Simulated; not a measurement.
**GdTiSi (P4/nmm): the equilibrium volume**

Aim: the volume at which the pressure of GdTiSi (P4/nmm) vanishes.

Method: DFT r²SCAN, scalar-relativistic, plane waves, PAW (the target; the first runs use scalar-relativistic PBE).

## Step 1: The system as given

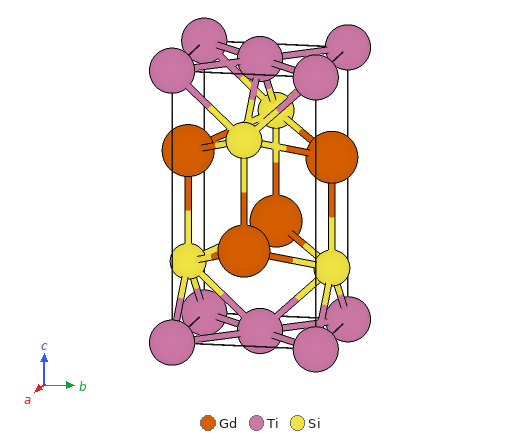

Start, viewed slightly off an axis; gadolinium orange, titanium pink, silicon yellow. Atoms on the faces are drawn again on the opposite ones.

Coordinates:

```
CELL_PARAMETERS angstrom
4.05944 0.00000 0.00000
0.00000 4.05944 0.00000
0.00000 0.00000 7.66538
ATOMIC_POSITIONS crystal
Gd 0.50000 0.00000 0.65100
Gd 0.00000 0.50000 0.34900
Ti 0.00000 0.00000 0.00000
Ti 0.50000 0.50000 0.00000
Si 0.50000 0.00000 0.24400
Si 0.00000 0.50000 0.75600
```

Starting moments: Gd 7.00 μB.

## Step 2: Relaxing cell and atoms (PBE, 6×6×4 mesh)

input.yaml

```yaml
crystal:
  lattice:
    - [4.0594419592, 0.0, 0.0]
    - [0.0, 4.0594419592, 0.0]
    - [0.0, 0.0, 7.6653822463]
  atoms:
    - { symbol: Gd, position: [0.5, 0.0, 0.651], spin: 7.0 }
    - { symbol: Gd, position: [0.0, 0.5, 0.349], spin: 7.0 }
    - { symbol: Ti, position: [0.0, 0.0, 0.0] }
    - { symbol: Ti, position: [0.5, 0.5, 0.0] }
    - { symbol: Si, position: [0.5, 0.0, 0.244] }
    - { symbol: Si, position: [0.0, 0.5, 0.756] }
basis:
  ecutwfc: 420
  ecutrho_ratio: 4
kpoints:
  mp_grid: { grid: [6, 6, 4] }
hamiltonian:
  xc: pbe
scf:
  occupations: { method: gaussian, width: 0.05 }
output:
  forces: true
  stress: true
  eigenvalues: true
  populations: true
magnetization:
  spin_polarized: true
relax:
  f_tol: 0.03
  max_steps: 60
  cell: { stress_tol: 0.3 }
```

Run with:

```bash
> dft run input.yaml --threads 4 --pin off --max-ram 8192MiB --backend cpu --events-out ev --progress --plain --runs-dir out
```

Output:

```text
Warning: RAYON_NUM_THREADS=4 ignored (pool sized by the plan → 4); use --threads N
Gd: projections on atomic orbitals take those of the free atom [Kr 4d10] 4f7 5s2 5p6 5d1 6s2, of charge +0.00 (hamiltonian.pseudopotentials.projection_atoms); the dataset's partial waves leave at most 2.5e-4 of an orbital's norm unspanned inside its sphere
Engine: dft, aarch64-unknown-linux-gnu
Pseudopotentials: kind: paw
Pseudopotential: Gd, paw, valence charge 18, recommended cutoff 420 eV (normal), Gd.paw
Pseudopotential: Ti, paw, valence charge 12, recommended cutoff 420 eV (normal), Ti.paw
Pseudopotential: Si, paw, valence charge 4, recommended cutoff 420 eV (normal), Si.paw
Functional definition: PBE
  parameter kappa = 0.804
  parameter beta = 0.06672455060314922
  exchange = pbe_x(kappa = kappa, mu = beta*pi^2/3)
  correlation = pbe_c(beta = beta)
Crystal: 6 atoms, lattice volume = 126.318 Å³
Basis set: ecut = 420 eV, 2465 PW (Γ), exchange–correlation on 60×60×108 points (8 copies of the dense FFT grid, shifted against one another)
Bands: 50, of which v1, the nominal top of the filled ones, is band 34 counted from 1 (33 counted from 0)
Symmetry: 16 space group operations
Space group: P4/nmm (ITA 129), of the structure as read, at distance tolerance 5.0e-5 Å
Magnetic group: BNS 129.411 (UNI 1071), of the structure as read, at distance tolerance 5.0e-5 Å
k-points: 30 of 144
Non-local potential: Gd, projectors of the file, l = 0: 3, l = 1: 2, l = 2: 2, l = 3: 3
Non-local potential: Ti, projectors of the file, l = 0: 3, l = 1: 2, l = 2: 3, l = 3: 1
Non-local potential: Si, projectors of the file, l = 0: 2, l = 1: 2, l = 2: 2
PAW form: soft (Blöchl's): semilocal exchange-correlation on the pseudo side does not see the compensation charge
PAW one-centre angular grid: Gd, 590 points (default); XC on 64 Gauss nodes
PAW one-centre angular grid: Ti, 590 points (default); XC on 64 Gauss nodes
PAW one-centre angular grid: Si, 110 points (default); XC on 64 Gauss nodes
Initial density: superposition of atomic densities (chi_scale 0.1, normalization cell)
Starting moments: Σ|m| = 14 μB on 2 of 6 sites
Initial wavefunctions: pseudopotential atomic-orbital guess
Functional: x = pbe(κ = 0.804, μ = 0.2195149727645171), c = pbe(β = 0.06672455060314922)
SCF iter   1: F=—  HF=-24939.617315 eV  |F-HF|=—  |Δ(HF+E_count)|=         —  Δρ=3.46e-2 (↑1.75e-2 ↓3.46e-2)  dr2=1.02e1  dr2_m=2.86e-1  M=13.980 μB ∫|m|=14.123 μB  β_m=0.30  ethr=3.10e-3  ⟨swp⟩=6.7  Hψ=12852  notcnv=0  defer=3
Mixer restart at iter 1: flushing history
preconditioner: auto → Kerker (q_TF=auto, 2.461 Å⁻¹)  [metal: Δε(μ)=0.010 eV  Ē_g=8.807 eV  σ=0.050 eV  W_gap=0.11  n_scr=38 (ndim 8)  ℏωp=22.9 eV  f_vac=0.000  D(μ)=5.57/eV (n_scr^D=46)]
spin=Collinear: Kerker preconditioning applied to the charge; magnetization (m = ρ↑ − ρ↓) channel mixes plain (no charge-response kernel on spin).
SCF iter   2: F=—  HF=-24939.508881 eV  |F-HF|=—  |Δ(HF+E_count)|=   1.08e-1  Δρ=2.69e-2 (↑1.45e-2 ↓2.69e-2)  dr2=6.47e0  dr2_m=2.26e-1  M=14.034 μB ∫|m|=14.247 μB  β_m=0.51  ethr=3.10e-3  ⟨swp⟩=2.8  Hψ=5028  notcnv=0  defer=208
SCF iter   3: F=—  HF=-24939.257219 eV  |F-HF|=—  |Δ(HF+E_count)|=   2.52e-1  Δρ=1.14e-2 (↑1.14e-2 ↓1.14e-2)  dr2=6.12e-1  dr2_m=1.85e-2  M=14.330 μB ∫|m|=15.006 μB  β_m=0.50  ethr=3.10e-3  ⟨swp⟩=3.2  Hψ=5824  notcnv=0  defer=217
SCF iter   4: F=—  HF=-24939.187686 eV  |F-HF|=—  |Δ(HF+E_count)|=   6.95e-2  Δρ=5.75e-3 (↑5.75e-3 ↓4.09e-3)  dr2=6.82e-2  dr2_m=1.81e-2  M=14.317 μB ∫|m|=15.280 μB  β_m=0.75  ethr=9.00e-4  ⟨swp⟩=3.3  Hψ=6438  notcnv=0  defer=219
SCF iter   5: F=—  HF=-24939.229492 eV  |F-HF|=—  |Δ(HF+E_count)|=   4.18e-2  Δρ=4.45e-3 (↑4.45e-3 ↓2.03e-3)  dr2=1.94e-2  dr2_m=1.12e-2  M=14.224 μB ∫|m|=15.635 μB  β_m=0.86  ethr=1.00e-4  ⟨swp⟩=2.6  Hψ=6307  notcnv=0  defer=227
SCF iter   6: F=—  HF=-24939.247692 eV  |F-HF|=—  |Δ(HF+E_count)|=         —  Δρ=2.53e-3 (↑1.29e-3 ↓2.53e-3)  dr2=8.18e-3  dr2_m=3.52e-3  M=14.096 μB ∫|m|=15.981 μB  β_m=0.86  ethr=2.86e-5  ⟨swp⟩=2.6  Hψ=6017  notcnv=0  defer=227
Mixer restart at iter 6: flushing history
SCF iter   7: F=—  HF=-24939.251653 eV  |F-HF|=—  |Δ(HF+E_count)|=   3.96e-3  Δρ=1.19e-3 (↑1.19e-3 ↓9.46e-4)  dr2=1.25e-3  dr2_m=1.13e-3  M=14.048 μB ∫|m|=16.049 μB  β_m=0.93  ethr=1.20e-5  ⟨swp⟩=2.2  Hψ=5908  notcnv=0  defer=227
SCF iter   8: F=—  HF=-24939.252190 eV  |F-HF|=—  |Δ(HF+E_count)|=   5.37e-4  Δρ=7.81e-4 (↑4.67e-4 ↓7.81e-4)  dr2=3.95e-4  dr2_m=3.86e-4  M=14.009 μB ∫|m|=16.105 μB  β_m=0.96  ethr=1.84e-6  ⟨swp⟩=2.0  Hψ=5769  notcnv=0  defer=225
SCF iter   9: F=—  HF=-24939.252356 eV  |F-HF|=—  |Δ(HF+E_count)|=   1.67e-4  Δρ=2.54e-4 (↑2.54e-4 ↓1.09e-4)  dr2=4.09e-4  dr2_m=1.80e-5  M=13.981 μB ∫|m|=16.147 μB  β_m=0.92  ethr=5.80e-7  ⟨swp⟩=2.1  Hψ=5603  notcnv=0  defer=223
SCF iter  10: F=—  HF=-24939.252345 eV  |F-HF|=—  |Δ(HF+E_count)|=   1.11e-5  Δρ=1.18e-4 (↑1.18e-4 ↓6.25e-5)  dr2=5.09e-5  dr2_m=8.21e-6  M=13.977 μB ∫|m|=16.151 μB  β_m=0.96  ethr=5.80e-7  ⟨swp⟩=2.2  Hψ=4449  notcnv=0  defer=223
SCF iter  11: F=—  HF=-24939.252343 eV  |F-HF|=—  |Δ(HF+E_count)|=   2.18e-6  Δρ=1.24e-4 (↑5.04e-5 ↓1.24e-4)  dr2=4.11e-5  dr2_m=4.35e-6  M=13.971 μB ∫|m|=16.155 μB  β_m=0.81  ethr=7.49e-8  ⟨swp⟩=2.0  Hψ=4940  notcnv=0  defer=223
SCF iter  12: F=—  HF=-24939.252345 eV  |F-HF|=—  |Δ(HF+E_count)|=   1.87e-6  Δρ=7.74e-5 (↑2.65e-5 ↓7.74e-5)  dr2=2.12e-5  dr2_m=1.52e-6  M=13.969 μB ∫|m|=16.158 μB  β_m=0.91  ethr=6.05e-8  ⟨swp⟩=2.5  Hψ=3897  notcnv=0  defer=221
SCF iter  13: F=—  HF=-24939.252343 eV  |F-HF|=—  |Δ(HF+E_count)|=   1.66e-6  Δρ=1.46e-5 (↑7.66e-6 ↓1.46e-5)  dr2=3.47e-7  dr2_m=9.02e-8  M=13.968 μB ∫|m|=16.159 μB  β_m=0.95  ethr=3.12e-8  ⟨swp⟩=2.0  Hψ=3426  notcnv=0  defer=221
SCF iter  14: F=—  HF=-24939.642819 eV  |F-HF|=—  |Δ(HF+E_count)|=         —  Δρ=2.46e-2 (↑2.44e-2 ↓2.46e-2)  dr2=1.45e-3  dr2_m=6.92e-1  M=16.004 μB ∫|m|=16.075 μB  β_m=1.00  ethr=5.11e-10  ⟨swp⟩=2.1  Hψ=4942  notcnv=0  defer=221
Mixer restart at iter 14: flushing history
SCF iter  15: F=—  HF=-24939.196711 eV  |F-HF|=—  |Δ(HF+E_count)|=   4.46e-1  Δρ=1.83e-3 (↑1.67e-3 ↓1.83e-3)  dr2=1.43e-3  dr2_m=3.41e-3  M=15.887 μB ∫|m|=16.001 μB  β_m=0.95  ethr=7.35e-5  ⟨swp⟩=3.2  Hψ=6309  notcnv=0  defer=221
SCF iter  16: F=—  HF=-24939.204421 eV  |F-HF|=—  |Δ(HF+E_count)|=   7.71e-3  Δρ=1.74e-3 (↑1.47e-3 ↓1.74e-3)  dr2=1.79e-4  dr2_m=2.92e-3  M=16.012 μB ∫|m|=16.138 μB  β_m=0.87  ethr=2.10e-6  ⟨swp⟩=2.5  Hψ=6181  notcnv=0  defer=214
SCF iter  17: F=—  HF=-24939.206597 eV  |F-HF|=—  |Δ(HF+E_count)|=         —  Δρ=1.33e-3 (↑1.32e-3 ↓1.33e-3)  dr2=6.72e-5  dr2_m=2.01e-3  M=16.065 μB ∫|m|=16.197 μB  ethr=2.64e-7  ⟨swp⟩=2.4  Hψ=5109  notcnv=0  defer=214
Mixer restart at iter 17: flushing history
SCF iter  18: F=—  HF=-24939.252343 eV  |F-HF|=—  |Δ(HF+E_count)|=         —  Δρ=4.00e-6 (↑1.40e-6 ↓4.00e-6)  dr2=5.35e-8  dr2_m=5.64e-9  M=13.967 μB ∫|m|=16.160 μB  β_m=0.87  ethr=5.11e-10  ⟨swp⟩=5.1  Hψ=8761  notcnv=0  defer=211
SCF iter  19: F=—  HF=-24939.252343 eV  |F-HF|=—  |Δ(HF+E_count)|=   1.25e-8  Δρ=2.73e-6 (↑2.73e-6 ↓1.64e-6)  dr2=2.33e-8  dr2_m=1.05e-9  M=13.967 μB ∫|m|=16.160 μB  β_m=0.75  ethr=7.86e-11  ⟨swp⟩=2.1  Hψ=5297  notcnv=0  defer=211
SCF iter  20: F=-24939.252343 eV  HF=-24939.252343 eV  |F-HF|=2.36e-8  |Δ(HF+E_count)|=   7.84e-9  Δρ=1.43e-6 (↑1.43e-6 ↓8.67e-7)  dr2=2.51e-8  dr2_m=2.96e-10  M=13.967 μB ∫|m|=16.160 μB  ethr=3.42e-11  ⟨swp⟩=9.8  Hψ=13713  notcnv=0
SCF 1 converged in 20 iterations: F = -24939.252343 eV  dr2 = 2.51e-8
relax step   1: F+E_penalty+E_count = -24939.25234314 eV  Δ(F+E_penalty+E_count) = +0.000e0 eV  max|allowed force component| = 6.803e-1 eV/Å  Δτ_max = 0.0000 Å  P = -1.027 GPa  Ω = 126.318 Å³  (20 SCF iters, dr2 threshold 1.00e-7 eV, accepted)
[... 20 lines left out ...]
relax step   2: F+E_penalty+E_count = -24939.31803429 eV  Δ(F+E_penalty+E_count) = -6.569e-2 eV  max|allowed force component| = 2.265e-1 eV/Å  Δτ_max = 0.1418 Å  P = +0.468 GPa  Ω = 125.644 Å³  energy of the carried Pulay correction = +1.193e-4 eV  (11 SCF iters, dr2 threshold 6.00e-7 eV, accepted)
[... 21 lines left out ...]
relax step   3: F+E_penalty+E_count = -24939.33088649 eV  Δ(F+E_penalty+E_count) = -1.285e-2 eV  max|allowed force component| = 1.520e-2 eV/Å  Δτ_max = 0.0352 Å  P = -0.148 GPa  Ω = 125.818 Å³  energy of the carried Pulay correction = +8.848e-5 eV  (13 SCF iters, dr2 threshold 6.00e-7 eV, accepted)
[... 15 lines left out ...]
relax step   4: F+E_penalty+E_count = -24939.33181023 eV  Δ(F+E_penalty+E_count) = -9.237e-4 eV  max|allowed force component| = 1.072e-2 eV/Å  Δτ_max = 0.0034 Å  P = +0.029 GPa  Ω = 125.490 Å³  energy of the carried Pulay correction = +1.465e-4 eV  (10 SCF iters, dr2 threshold 4.86e-7 eV, accepted)
[... 10 lines left out ...]
relax step   5: F+E_penalty+E_count = -24939.33165966 eV  Δ(F+E_penalty+E_count) = +1.506e-4 eV  max|allowed force component| = 1.061e-2 eV/Å  Δτ_max = 0.0000 Å  P = +0.029 GPa  Ω = 125.490 Å³  stress off target by 4.46e-2 GPa  SCF on the basis re-selected at this cell (its energy is not comparable with the rows above)  (4 SCF iters)
basis re-selected at this cell: Δ(F+E_penalty+E_count) = +1.506e-4 eV, ΔP = -0.001 GPa vs the last step (what re-selecting the basis moved, of the pressure what is left beyond the Pulay correction that the steps carried, after the strain that the cell walked since its last selection, with what the two solves' SCF thresholds leave and, on support functions, any second-order correction that the steps lacked; it is no measure of the basis error at this ecutwfc). This SCF's stress stands 4.46e-2 GPa from its target on what of the cell is left free (relax.cell.stress_tol is 3.00e-1 GPa) and its largest allowed force component is 1.06e-2 eV/Å (relax.f_tol is 3.00e-2 eV/Å): within both
SCF converged after 4 iterations
Magnetization: 14.4618 μB (41.2309 up, 26.7691 down)
Absolute magnetization: 15.9833 μB (∫|ρ↑−ρ↓|, with the PAW one-centre terms)
Spin contamination: 0.6607 ħ² per cell (⟨S²⟩ above its minimum at these occupations)
Per-site moments (μB) at R_I (Å): [(7.150086726348612, 1.2395215749846564), (7.150086726348612, 1.2395215749846564), (-0.2763846383260856, 1.1066914345548673), (-0.27638463832608534, 1.1066914345548673), (-0.028414786728212783, 1.1066914345548673), (-0.02841478672821216, 1.1066914345548677)]
Free energy (F): -24939.331660 eV
Harris-Foulkes:  -24939.331660 eV  (|F-HF|=6.98e-10)
Internal energy: -24939.326263 eV  (E = F + TS)
E sigma→0 (E₀):  -24939.328961 eV
Entropy (-TS):   -0.005397 eV (-0.899 meV/atom)
Fermi energy:    12.164114 eV
--- Per-component energies (eV) ---
  E_band       = -334.847618
  E_kinetic    = 1436.055818
  E_local      = -6195.565248  (includes V_loc(G=0)·N_el)
  E_nonlocal   = 642.209181
  E_hartree    = 2591.183934
  E_xc         = -775.474461
  E_vxc        = -848.017462  (∫ρ·V_xc dr)
  E_paw        = -16017.732898  (= ΣΔE_a)
  E_vpaw       = -551.899333  (= ΣTr[D̂ρ^β])
  E_aug_tail   = 0.000239  (compensation charges beyond the density's cutoff)
  E_ewald      = -6620.002828
  E_smearing   = -0.005397  (= −TS)
  E_closure    = -0.000000  (closes the sum)
  Σ components = -24939.331660   (vs F -24939.331660, Δ=0.00e0)
--- Forces (eV/Å), atoms counted from 1 ---
  atom   1  Gd     0.00000000     0.00000000    -0.00170669
  atom   2  Gd     0.00000000     0.00000000     0.00170669
  atom   3  Ti     0.00000000     0.00000000     0.00000000
  atom   4  Ti     0.00000000     0.00000000    -0.00000000
  atom   5  Si     0.00000000     0.00000000    -0.01061024
  atom   6  Si     0.00000000     0.00000000     0.01061024
  max |Σ_I F_I| component: 4.16e-17 eV/Å
--- Stress (GPa, compression-positive) ---
        0.044564       0.000000       0.000000
        0.000000       0.044564       0.000000
        0.000000       0.000000      -0.003249
  P = ⅓ Tr σ = 0.0286 GPa (0.286 kbar)
--- Band table (eV; the first three rows and the last of 60) ---
  k-point 0 ↑: bands = ["-44.3168", "-44.2215", "-32.5306", "-32.4984", "-20.6992", "-20.6992", "-20.6251", "-20.5247", "-20.3481", "-20.3481", "-10.0478", "-9.9930", "-9.9930", "-9.8502", "-9.8502", "-9.8432", "3.5201", "4.7137", "7.8536", "7.8714", "7.8714", "7.8889", "7.8889", "7.8889", "7.8940", "7.9129", "7.9187", "7.9377", "7.9377", "7.9445", "7.9445", "7.9554", "8.1130", "9.7059", "10.4957", "10.4957", "10.7563", "11.2717", "11.6675", "12.0755", "12.0755", "12.1768", "12.7285", "13.5967", "13.5967", "14.4341", "14.5039", "14.5270", "15.0311", "15.0311"]
[... 3 lines left out ...]
--- Relaxed structure (4 steps of the walk, 4 accepted, 1 SCFs on fresh bases) ---
  F+E_penalty+E_count = -24939.33165966 eV   max|allowed force component| = 1.061e-2 eV/Å   (the final SCF, on the basis selected at the relaxed cell)
  cell:  # Å, volume = 125.4903 Å³
    - [4.053628829846246, 4.674543945752906e-34, 0.0]
    - [4.674543945752906e-34, 4.053628829846246, 0.0]
    - [0.0, 0.0, 7.6369875239477345]
  atoms:
    - { symbol: Gd, position: [0.5, -6.177502491619196e-38, 0.6517286996656749] }
    - { symbol: Gd, position: [-2.7644323649996624e-36, 0.5, 0.348271300334325] }
    - { symbol: Ti, position: [1.0810629360333858e-37, -6.177502491619351e-38, -5.025006927258877e-35] }
    - { symbol: Ti, position: [0.5, 0.5, 5.025006927258877e-35] }
    - { symbol: Si, position: [0.5, -6.177502491619196e-38, 0.23017123690589447] }
    - { symbol: Si, position: [5.38987092393789e-36, 0.5, 0.7698287630941054] }
--- Löwdin populations: 6 sites ---
  site symbol       q [e]    m [muB]
     0     Gd     17.8206     7.5940
     1     Gd     17.8206     7.5940
     2     Ti     11.4520    -0.3513
     3     Ti     11.4520    -0.3513
     4     Si      4.5567    -0.0308
     5     Si      4.5567    -0.0308
  spilling = 0.005022 (of n_electrons = 68.000000)
```

Run time: 46 s. Hardware: 4 threads of Arm Neoverse V2, shared host; peak memory 0.83 GiB.

Step by step:

| step | energy from step 1 (meV/atom) | largest force component (eV/Å) | pressure (GPa) | volume (Å³/atom) |
| --- | --- | --- | --- | --- |
| 1 | 0.0 | 0.680 | -1.03 | 21.053 |
| 2 | -10.9 | 0.226 | 0.47 | 20.941 |
| 3 | -13.1 | 0.015 | -0.15 | 20.970 |
| 4 | -13.2 | 0.011 | 0.03 | 20.915 |
| 5 | -13.2 | 0.011 | 0.03 | 20.915 |

Step 1 is the start. Step 5 repeats the geometry before it on a plane-wave basis chosen anew for the final cell, which leaves the energy as it was.

In short: volume 20.915 Å³/atom, pressure 0.03 GPa, metallic, moments in the atoms' spheres Gd 7.15; Ti -0.28 μB.

(Part 1 of 3 ends here.)
